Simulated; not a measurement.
# The crystal structure of TiAg

TiAg, tetragonal, space group P4/nmm (No. 129), a = 2.894 Å and c = 8.183 Å. This is the relaxed structure, by r²SCAN.

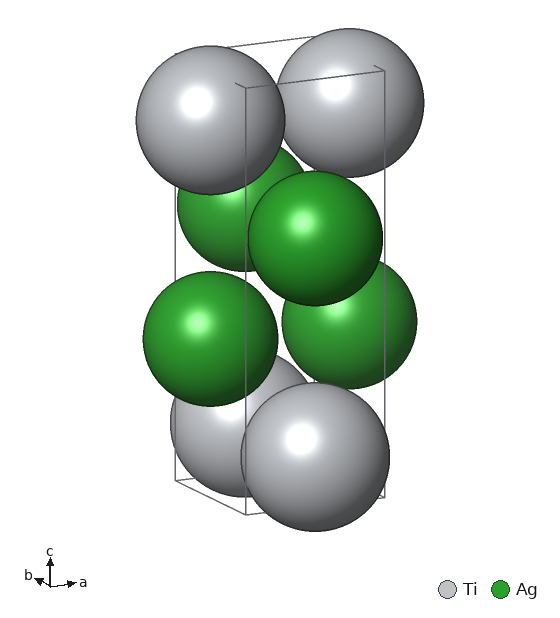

Balls are drawn so that nearest neighbours touch.

Each Ti has eight Ti and four Ag neighbours, four at 2.78 Å and eight at 2.89–2.93 Å, at the corners of a cuboctahedron. Around each Ag lie eight Ag and four Ti, at the corners of a cuboctahedron, 2.89–2.93 Å away.

The conventional cell holds 2 formula units in 68.5 Å³, which makes a density of 7.55 g/cm³. The structure is taken as given: this run doesn't tell whether it is the form that the compound takes at room conditions.

Measured cost: 33 s on 4 threads of Arm Neoverse V2, shared host (cell relaxation, r2SCAN, TiAg, 4 atoms, k-mesh 13×13×5, cutoff 500 eV).
